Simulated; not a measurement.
# Atoms in Si

Si (space group Ia3̄, No. 206); a = 6.658 Å. This is the relaxed structure, by PBE.

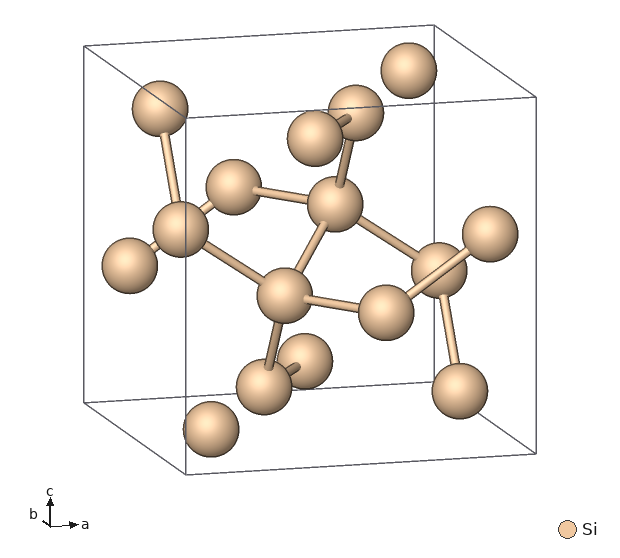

Thin lines mark the conventional cell.

Each Si has four Si neighbours, 2.34–2.40 Å away. Taken together, the bonds run through the whole crystal in three dimensions.

With 16 formula units in a cell of 295.2 Å³ the density is 2.53 g/cm³. The relaxed cell's volume is 1.7 % larger than the measured one. This is not the usual form of Si, which has the space group Fd3̄m.

Run time: 6.5 s on 4 threads of Arm Neoverse V1, shared host (cell relaxation, PBE, Si, 8 atoms, k-mesh 7×7×7, cutoff 420 eV).
